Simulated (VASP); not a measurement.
# Ba3Cr2O8: magnetic orders, part 2 of 2

Is Ba3Cr2O8 a ferromagnet or an antiferromagnet at this level? The start is a cell from a database of measured crystal structures.

VASP 6.6.1, plane waves and PAW; the level of theory is named at each step.

Still holding for the runs below: The magnetic state follows from one typed start and may not be the lowest.

So far: Set-up; Magnetic order, start order ferro.

### Step 2. Magnetic order, start order ferro (continued)

Level of this step: PBE, DFT+U (Cr d 3.5 eV), spin-polarised, from parallel moments; plane waves and PAW (Ba_sv, Cr_pv, O) (VASP).

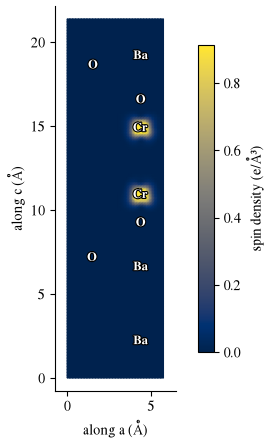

Spin density in the ac plane of the conventional cell at fractional y = 0.010, with atoms of Ba and Cr and O within 0.2 Å of it. The map starts off the cell's origin, so that atoms lie inside it.

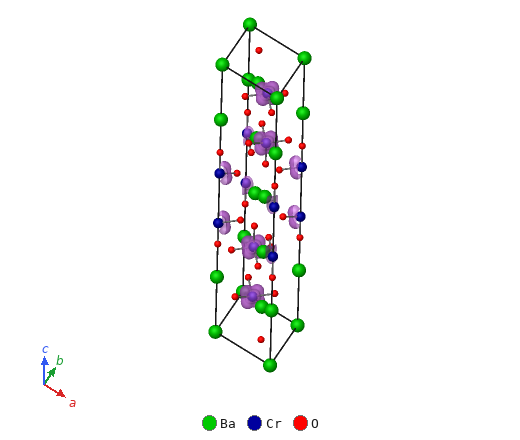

Surface of spin density = 0.098 e/Å³, which holds about 70 % of the integral of its size.

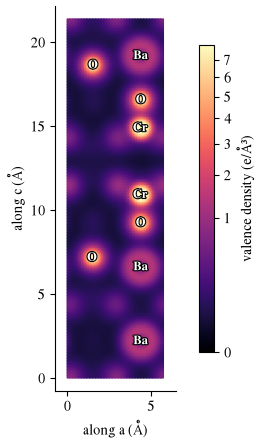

Valence density in the ac plane of the conventional cell at fractional y = 0.010, with atoms of Ba and Cr and O within 0.2 Å of it. It is the smooth field of the valence electrons, not physical close to the nuclei. The map starts off the cell's origin, so that atoms lie inside it. The colour scale is stretched toward low values.

The largest moment at the end is 1.17 μB, and the moments of the cell sum to 2.00 μB.

### Step 3. Magnetic order, start order antiferro

This step: PBE, DFT+U (Cr d 3.5 eV), spin-polarised, from moments of both signs; plane waves and PAW (Ba_sv, Cr_pv, O) (VASP 6.6.1).

File INCAR:

```
SYSTEM = Ba3Cr2O8
PREC = Normal
ENCUT = 480
EDIFF = 1E-06
NELM = 150
ISMEAR = -1
SIGMA = 0.05
LREAL = .FALSE.
ALGO = Normal
GGA = PE
NBANDS = 62
ISPIN = 2
MAGMOM = 0 0 0 3 -3 0 0 0 0 0 0 0 0
LDAU = .TRUE.
LDAUTYPE = 2
LDAUL = -1 2 -1
LDAUU = 0 3.5 0
LDAUJ = 0 0 0
LDAUPRINT = 1
LASPH = .TRUE.
LMAXMIX = 4
LORBIT = 11
LWAVE = .FALSE.
LCHARG = .TRUE.
KPAR = 4
AMIX = 0.2
BMIX = 1E-04
AMIX_MAG = 0.8
BMIX_MAG = 1E-04
```

File POSCAR:

```
Ba3Cr2O8
1.0
    2.8725000000      1.6584386482      7.1294333333
   -2.8725000000      1.6584386482      7.1294333333
    0.0000000000     -3.3168772965      7.1294333333
Ba Cr O
3 2 8
Direct
    0.0000000000      0.0000000000      0.0000000000
    0.2059240000      0.2059240000      0.2059240000
    0.7940760000      0.7940760000      0.7940760000
    0.4070420000      0.4070420000      0.4070420000
    0.5929580000      0.5929580000      0.5929580000
    0.7270300000      0.2420700000      0.7270300000
    0.7270300000      0.7270300000      0.2420700000
    0.2420700000      0.7270300000      0.7270300000
    0.2729700000      0.7579300000      0.2729700000
    0.7579300000      0.2729700000      0.2729700000
    0.2729700000      0.2729700000      0.7579300000
    0.3287200000      0.3287200000      0.3287200000
    0.6712800000      0.6712800000      0.6712800000
```

File KPOINTS:

```
Automatic mesh
0
Gamma
6 6 6
0 0 0
```

Potentials, in the order of the species: Ba_sv, Cr_pv and O (PBE family, release 64).

On the command line:

```
$ mpirun -np 4 vasp_std
```

The log of the run:

```text
[... set-up lines as in an earlier step ...]
 entering main loop
       N       E                     dE             d eps       ncg     rms          rms(c)
DAV:   1     0.102674408891E+04    0.10267E+04   -0.51830E+04  8176   0.153E+03
DAV:   2    -0.936786482902E+01   -0.10361E+04   -0.10013E+04  9880   0.405E+02
DAV:   3    -0.111610661159E+03   -0.10224E+03   -0.10154E+03  9682   0.139E+02
DAV:   4    -0.115175855481E+03   -0.35652E+01   -0.35379E+01 11080   0.244E+01
DAV:   5    -0.115315965229E+03   -0.14011E+00   -0.13990E+00 12144   0.445E+00    0.635E+01
DAV:   6    -0.879773865725E+02    0.27339E+02   -0.10620E+02 11230   0.594E+01    0.200E+01
DAV:   7    -0.890753967789E+02   -0.10980E+01   -0.24455E+01 11000   0.212E+01    0.213E+01
DAV:   8    -0.888996740138E+02    0.17572E+00   -0.16845E+00 11128   0.850E+00    0.122E+01
DAV:   9    -0.892925448499E+02   -0.39287E+00   -0.14866E+00 10458   0.117E+01    0.759E+00
DAV:  10    -0.889070589121E+02    0.38549E+00   -0.44456E-01 10154   0.719E+00    0.117E+00
DAV:  11    -0.888970956051E+02    0.99633E-02   -0.55450E-02 10710   0.148E+00    0.433E-01
DAV:  12    -0.888985369361E+02   -0.14413E-02   -0.25438E-02 11130   0.826E-01    0.303E-01
DAV:  13    -0.888979033304E+02    0.63361E-03   -0.26667E-03 10836   0.364E-01    0.170E-01
DAV:  14    -0.888980457707E+02   -0.14244E-03   -0.18037E-03  9330   0.226E-01    0.705E-02
DAV:  15    -0.888980133014E+02    0.32469E-04   -0.22891E-04 10568   0.894E-02    0.587E-02
DAV:  16    -0.888980123049E+02    0.99656E-06   -0.64642E-05 10868   0.406E-02    0.332E-02
DAV:  17    -0.888980069559E+02    0.53490E-05   -0.42316E-05 10920   0.373E-02    0.964E-03
DAV:  18    -0.888980069607E+02   -0.47567E-08   -0.63256E-06  8836   0.134E-02
   1 F= -.88898007E+02 E0= -.88855935E+02  d E =-.841435E-01  mag=    -0.0000
```

Run time: 7.1 min. Hardware: 4 MPI ranks of AMD EPYC 7R43, shared host; peak memory 2.6 GiB.

Parts of OUTCAR (step 3):

```text
The static configuration has the point symmetry D_3d.

 Found     32 irreducible k-points:

   NELECT =     102.0000    total number of electrons

atom =   4  type =  2  l = 2

 onsite density matrix

spin component  1

  0.5686  0.0000  0.0000 -0.1228 -0.0000
  0.0000  0.5993 -0.0000  0.0000 -0.1228
  0.0000 -0.0000  0.4712 -0.0000 -0.0000
 -0.1228  0.0000 -0.0000  0.5993 -0.0000
 -0.0000 -0.1228 -0.0000 -0.0000  0.5686

spin component  2

  0.3319 -0.0000 -0.0000  0.0957  0.0000
 -0.0000  0.2926 -0.0000 -0.0000  0.0957
 -0.0000 -0.0000  0.4218 -0.0000 -0.0000
  0.0957 -0.0000 -0.0000  0.2926  0.0000
  0.0000  0.0957 -0.0000  0.0000  0.3319

 occupancies and eigenvectors

  o =  0.2146  v =  0.0000  0.0000  0.0000  0.0000  0.0000  0.0000 -0.7749  0.0000 -0.0000  0.6321      0.0000  0.0000  0.0000  0.0000  0.0000  0.0000  0.0000  0.0000  0.0000  0.0000
  o =  0.2146  v =  0.0000  0.0000  0.0000  0.0000  0.0000  0.6321  0.0000  0.0000 -0.7749 -0.0000      0.0000  0.0000  0.0000  0.0000  0.0000  0.0000  0.0000  0.0000  0.0000  0.0000
  o =  0.4099  v =  0.0000  0.0000  0.0000  0.0000  0.0000 -0.7749  0.0000  0.0000 -0.6321 -0.0000      0.0000  0.0000  0.0000  0.0000  0.0000  0.0000  0.0000  0.0000  0.0000  0.0000
  o =  0.4099  v =  0.0000  0.0000  0.0000  0.0000  0.0000  0.0000 -0.6321 -0.0000 -0.0000 -0.7749      0.0000  0.0000  0.0000  0.0000  0.0000  0.0000  0.0000  0.0000  0.0000  0.0000
  o =  0.4218  v =  0.0000  0.0000  0.0000  0.0000  0.0000  0.0000 -0.0000  1.0000 -0.0000 -0.0000      0.0000  0.0000  0.0000  0.0000  0.0000  0.0000  0.0000  0.0000  0.0000  0.0000
  o =  0.4602  v = -0.7497  0.0000  0.0000 -0.6618 -0.0000  0.0000  0.0000  0.0000  0.0000  0.0000      0.0000  0.0000  0.0000  0.0000  0.0000  0.0000  0.0000  0.0000  0.0000  0.0000
  o =  0.4602  v =  0.0000 -0.6618 -0.0000 -0.0000 -0.7497  0.0000  0.0000  0.0000  0.0000  0.0000      0.0000  0.0000  0.0000  0.0000  0.0000  0.0000  0.0000  0.0000  0.0000  0.0000
  o =  0.4712  v =  0.0000 -0.0000  1.0000  0.0000 -0.0000  0.0000  0.0000  0.0000  0.0000  0.0000      0.0000  0.0000  0.0000  0.0000  0.0000  0.0000  0.0000  0.0000  0.0000  0.0000
  o =  0.7077  v =  0.0000  0.7497  0.0000  0.0000 -0.6618  0.0000  0.0000  0.0000  0.0000  0.0000      0.0000  0.0000  0.0000  0.0000  0.0000  0.0000  0.0000  0.0000  0.0000  0.0000
  o =  0.7077  v = -0.6618 -0.0000 -0.0000  0.7497  0.0000  0.0000  0.0000  0.0000  0.0000  0.0000      0.0000  0.0000  0.0000  0.0000  0.0000  0.0000  0.0000  0.0000  0.0000  0.0000

atom =   5  type =  2  l = 2

 onsite density matrix

spin component  1

  0.3319  0.0000 -0.0000  0.0957  0.0000
  0.0000  0.2926 -0.0000 -0.0000  0.0957
 -0.0000 -0.0000  0.4218 -0.0000 -0.0000
  0.0957 -0.0000 -0.0000  0.2926  0.0000
  0.0000  0.0957 -0.0000  0.0000  0.3319

spin component  2

  0.5686 -0.0000  0.0000 -0.1228 -0.0000
 -0.0000  0.5993 -0.0000  0.0000 -0.1228
  0.0000 -0.0000  0.4712  0.0000 -0.0000
 -0.1228  0.0000  0.0000  0.5993  0.0000
 -0.0000 -0.1228 -0.0000  0.0000  0.5686

 occupancies and eigenvectors

  o =  0.2146  v =  0.0000 -0.7749  0.0000 -0.0000  0.6321  0.0000  0.0000  0.0000  0.0000  0.0000      0.0000  0.0000  0.0000  0.0000  0.0000  0.0000  0.0000  0.0000  0.0000  0.0000
  o =  0.2146  v =  0.6321  0.0000 -0.0000 -0.7749 -0.0000  0.0000  0.0000  0.0000  0.0000  0.0000      0.0000  0.0000  0.0000  0.0000  0.0000  0.0000  0.0000  0.0000  0.0000  0.0000
  o =  0.4099  v =  0.7749  0.0000  0.0000  0.6321  0.0000  0.0000  0.0000  0.0000  0.0000  0.0000      0.0000  0.0000  0.0000  0.0000  0.0000  0.0000  0.0000  0.0000  0.0000  0.0000
  o =  0.4099  v = -0.0000  0.6321  0.0000 -0.0000  0.7749  0.0000  0.0000  0.0000  0.0000  0.0000      0.0000  0.0000  0.0000  0.0000  0.0000  0.0000  0.0000  0.0000  0.0000  0.0000
  o =  0.4218  v = -0.0000 -0.0000  1.0000 -0.0000 -0.0000  0.0000  0.0000  0.0000  0.0000  0.0000      0.0000  0.0000  0.0000  0.0000  0.0000  0.0000  0.0000  0.0000  0.0000  0.0000
  o =  0.4602  v =  0.0000  0.0000  0.0000  0.0000  0.0000 -0.7497 -0.0000  0.0000 -0.6618 -0.0000      0.0000  0.0000  0.0000  0.0000  0.0000  0.0000  0.0000  0.0000  0.0000  0.0000
  o =  0.4602  v =  0.0000  0.0000  0.0000  0.0000  0.0000  0.0000 -0.6618 -0.0000  0.0000 -0.7497      0.0000  0.0000  0.0000  0.0000  0.0000  0.0000  0.0000  0.0000  0.0000  0.0000
  o =  0.4712  v =  0.0000  0.0000  0.0000  0.0000  0.0000  0.0000 -0.0000  1.0000  0.0000 -0.0000      0.0000  0.0000  0.0000  0.0000  0.0000  0.0000  0.0000  0.0000  0.0000  0.0000
  o =  0.7077  v =  0.0000  0.0000  0.0000  0.0000  0.0000  0.0000  0.7497  0.0000 -0.0000 -0.6618      0.0000  0.0000  0.0000  0.0000  0.0000  0.0000  0.0000  0.0000  0.0000  0.0000
  o =  0.7077  v =  0.0000  0.0000  0.0000  0.0000  0.0000  0.6618 -0.0000  0.0000 -0.7497 -0.0000      0.0000  0.0000  0.0000  0.0000  0.0000  0.0000  0.0000  0.0000  0.0000  0.0000

 E-fermi :   3.5310

 spin component 1
 k-point     1 :       0.0000    0.0000    0.0000
  band No.  band energies     occupation
    ...
     48       0.9924      1.00000
     49       1.0293      1.00000
     50       1.2318      1.00000
     51       3.5208      0.55064
     52       3.5208      0.55064
     53       5.7959      0.00000
     54       5.7959      0.00000
     55       5.9293      0.00000
     56       6.0468      0.00000
     57       6.0468      0.00000
    ...

 k-point     2 :       0.1667    0.0000   -0.0000
  band No.  band energies     occupation
    ...
     47       0.9740      1.00000
     48       1.0006      1.00000
     49       1.0304      1.00000
     50       1.1428      1.00000
     51       3.4887      0.69959
     52       3.5744      0.29584
     53       5.7422      0.00000
     54       5.8445      0.00000
     55       5.8744      0.00000
     56       5.9600      0.00000
    ...

 k-point     3 :       0.3333    0.0000    0.0000
  band No.  band energies     occupation
    ...
     47       0.8752      1.00000
     48       0.9903      1.00000
     49       1.0790      1.00000
     50       1.1149      1.00000
     51       3.4263      0.89033
     52       3.6691      0.05944
     53       5.5616      0.00000
     54       5.7439      0.00000
     55       5.8197      0.00000
     56       5.9095      0.00000
    ...

 k-point     4 :       0.5000    0.0000    0.0000
  band No.  band energies     occupation
    ...
     47       0.8497      1.00000
     48       0.9924      1.00000
     49       1.1232      1.00000
     50       1.1245      1.00000
     51       3.3962      0.93678
     52       3.7128      0.02568
     53       5.4420      0.00000
     54       5.7473      0.00000
     55       5.7735      0.00000
     56       5.8659      0.00000
    ...

  Total        5.0852444      5.0852444      7.1578278     -0.0000000     -0.0000000      0.0000000
  in kB       39.9812810     39.9812810     56.2763755     -0.0000000     -0.0000000      0.0000000
  external PRESSURE =      45.4129792 kB  Pullay stress =       0.0000000 kB

 POSITION                                       TOTAL-FORCE (eV/Angst)
 -----------------------------------------------------------------------------------
      0.00000      0.00000      0.00000        -0.000000     -0.000000     -0.000000
      0.00000     -0.00000      4.40436        -0.000000      0.000000     -0.008790
      0.00000     -0.00000     16.98394        -0.000000     -0.000000      0.008790
      0.00000     -0.00000      8.70594        -0.000000     -0.000000      0.458818
      0.00000     -0.00000     12.68236        -0.000000      0.000000     -0.458818
      1.39305     -0.80428     12.09245         0.347762     -0.200781     -0.144774
      0.00000      1.60855     12.09245        -0.000000      0.401561     -0.144774
     -1.39305     -0.80428     12.09245        -0.347762     -0.200781     -0.144774
     -1.39305      0.80428      9.29585        -0.347762      0.200781      0.144774
      1.39305      0.80428      9.29585         0.347762      0.200781      0.144774
      0.00000     -1.60855      9.29585        -0.000000     -0.401561      0.144774
      0.00000     -0.00000      7.03076        -0.000000      0.000000     -0.884669
      0.00000     -0.00000     14.35754        -0.000000     -0.000000      0.884669
 -----------------------------------------------------------------------------------
    total drift:                               -0.000000     -0.000000      0.000000

  FREE ENERGIE OF THE ION-ELECTRON SYSTEM (eV)
  ---------------------------------------------------
  free  energy   TOTEN  =       -88.8980069607 eV

  energy  without entropy=      -88.8138634907  energy(sigma->0) =      -88.85593523

 total charge
# of ion       s       p       d       tot
------------------------------------------
    1        1.996   5.634   0.242   7.873
    2        2.000   5.635   0.267   7.902
    3        2.000   5.635   0.267   7.902
    4        0.514   6.614   4.421  11.549
    5        0.514   6.614   4.421  11.549
    6        1.582   3.427   0.000   5.009
    7        1.582   3.427   0.000   5.009
    8        1.582   3.427   0.000   5.009
    9        1.582   3.427   0.000   5.009
   10        1.582   3.427   0.000   5.009
   11        1.582   3.427   0.000   5.009
   12        1.586   3.416   0.000   5.002
   13        1.586   3.416   0.000   5.002
--------------------------------------------------
tot         19.686  57.526   9.618  86.830

 magnetization (x)
# of ion       s       p       d       tot
------------------------------------------
    1        0.000   0.000   0.000   0.000
    2       -0.001   0.001   0.001   0.001
    3        0.001  -0.001  -0.001  -0.001
    4        0.007   0.008   1.136   1.151
    5       -0.007  -0.008  -1.136  -1.151
    6        0.001   0.040   0.000   0.041
    7        0.001   0.040   0.000   0.041
    8        0.001   0.040   0.000   0.041
    9       -0.001  -0.040   0.000  -0.041
   10       -0.001  -0.040   0.000  -0.041
   11       -0.001  -0.040   0.000  -0.041
   12       -0.001  -0.049   0.000  -0.050
   13        0.001   0.049   0.000   0.050
--------------------------------------------------
tot          0.000   0.000   0.000   0.000

[... 8 parts as in an earlier step ...]

[... 4 further parts left out ...]
```

Numbers from this step:

```
free energy (TOTEN)     : -88.8980 eV
energy at zero smearing : -88.8559 eV
Fermi energy            : 3.531 eV
```

Spin moment in the PAW sphere by atom:

| atom | spin moment in the PAW sphere (μB) |
| --- | --- |
| Ba1 | 0.00 |
| Ba2 | 0.00 |
| Ba3 | 0.00 |
| Cr4 | 1.15 |
| Cr5 | -1.15 |
| O6 | 0.04 |
| O7 | 0.04 |
| O8 | 0.04 |
| O9 | -0.04 |
| O10 | -0.04 |
| O11 | -0.04 |
| O12 | -0.05 |
| O13 | 0.05 |

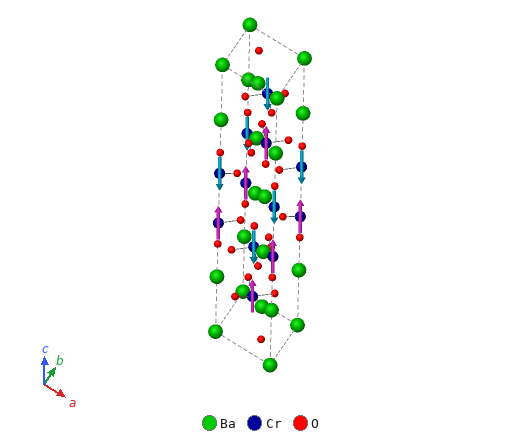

Spin moment in the PAW sphere as arrows, the longest 1.15 μB. Up and down stand for the sign. Arrows give size and sign along the axis of quantisation, drawn up and down the page. The two directions have two colours. Some periodic images of atoms are drawn too.

Force by atom:

| atom | x (eV/Å) | y (eV/Å) | z (eV/Å) | size |
| --- | --- | --- | --- | --- |
| Ba1 | 0.000 | 0.000 | 0.000 | 0.000 |
| Ba2 | 0.000 | 0.000 | -0.009 | 0.009 |
| Ba3 | 0.000 | 0.000 | 0.009 | 0.009 |
| Cr4 | 0.000 | 0.000 | 0.459 | 0.459 |
| Cr5 | 0.000 | 0.000 | -0.459 | 0.459 |
| O6 | 0.348 | -0.201 | -0.145 | 0.427 |
| O7 | 0.000 | 0.402 | -0.145 | 0.427 |
| O8 | -0.348 | -0.201 | -0.145 | 0.427 |
| O9 | -0.348 | 0.201 | 0.145 | 0.427 |
| O10 | 0.348 | 0.201 | 0.145 | 0.427 |
| O11 | 0.000 | -0.402 | 0.145 | 0.427 |
| O12 | 0.000 | 0.000 | -0.885 | 0.885 |
| O13 | 0.000 | 0.000 | 0.885 | 0.885 |

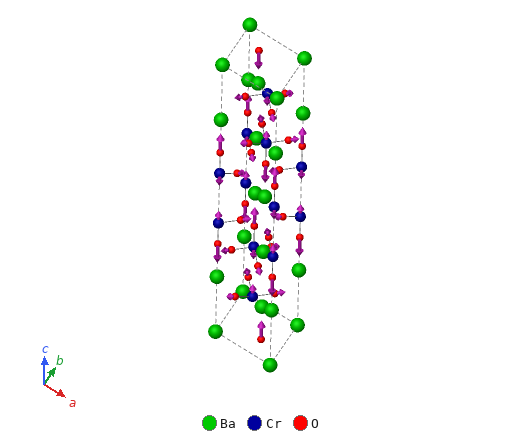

Force as arrows, the longest 0.885 eV/Å. Some periodic images of atoms are drawn too.

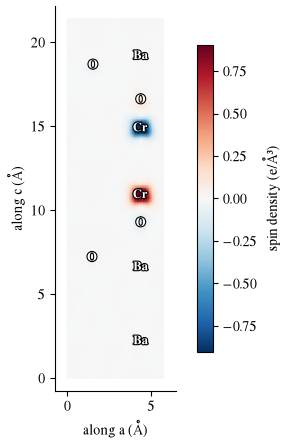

Spin density in the ac plane of the conventional cell at fractional y = 0.010, with atoms of Ba and Cr and O within 0.2 Å of it. The map starts off the cell's origin, so that atoms lie inside it.

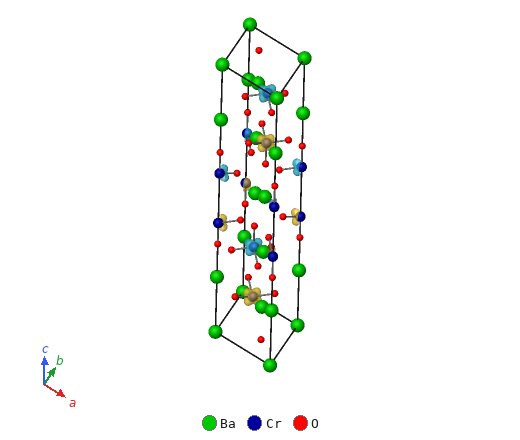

Surfaces of spin density = ±0.41 e/Å³, which hold about 50 % of the integral of its size. The two colours are the two signs.

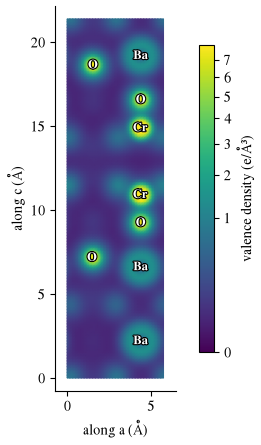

Valence density in the ac plane of the conventional cell at fractional y = 0.010, with atoms of Ba and Cr and O within 0.2 Å of it. It is the smooth field of the valence electrons, not physical close to the nuclei. The map starts off the cell's origin, so that atoms lie inside it. The colour scale is stretched toward low values.

The largest moment at the end is 1.15 μB, and the moments of the cell sum to 0.00 μB.

### Step 4. Summary

This step: collinear magnetic orders, PBE, DFT+U (Cr d 3.5 eV); plane waves and PAW (VASP 6.6.1).

No new run; the numbers come from the runs before.

This step gave:

- mean moment in the lowest run: 1.166 μB

Orders, by row:

| order | signs | energy above the lowest (meV/magnetic atom) | total moment (μB) | mean moment on carriers (μB) | gap on the mesh (eV) | signs at the end, of the atoms given a moment |
| --- | --- | --- | --- | --- | --- | --- |
| ferro | ++ | 0 | 2 | 1.166 | 0 | ++ |
| antiferro | +- | 24.93 | 0 | 1.151 | 0 | +- |

### Step 5. Outcome

| Item | Value |
| --- | --- |
| lowest order | fm |
| mean moment in the lowest run | 1.17 μB |

What this shows: The lowest run started as ferro and holds 1.17 μB on average over the atoms that were given a moment; the next state, from antiferro, lies 24.9 meV a magnetic atom higher. It ends with the signs ++ and a net moment of 2.00 μB a cell: all moments parallel. The cell was not relaxed for each state; their pressures run from 4.5 to 4.5 GPa, which can move the order. Only these collinear orders were tried, and their comparison leaves spin-orbit coupling out.

[Lines on the potential files, build, host, timing and source positions are cut from VASP's logs without a mark.]

[Logs are printed without paths, hosts, clocks, repeated set-up lines and the standing remarks that a program may print on its own settings, such as how far it seeks lower states.]

[Hosts, paths, dates, database ids (printed as entryN), source tags and the programs' standing remarks are cut or masked in the printed files.]

[Runs that stopped without an error message from VASP are left out.]

[In band tables of VASP the shares of atoms and orbitals are scaled to a sum of 1 inside the atoms' spheres.]
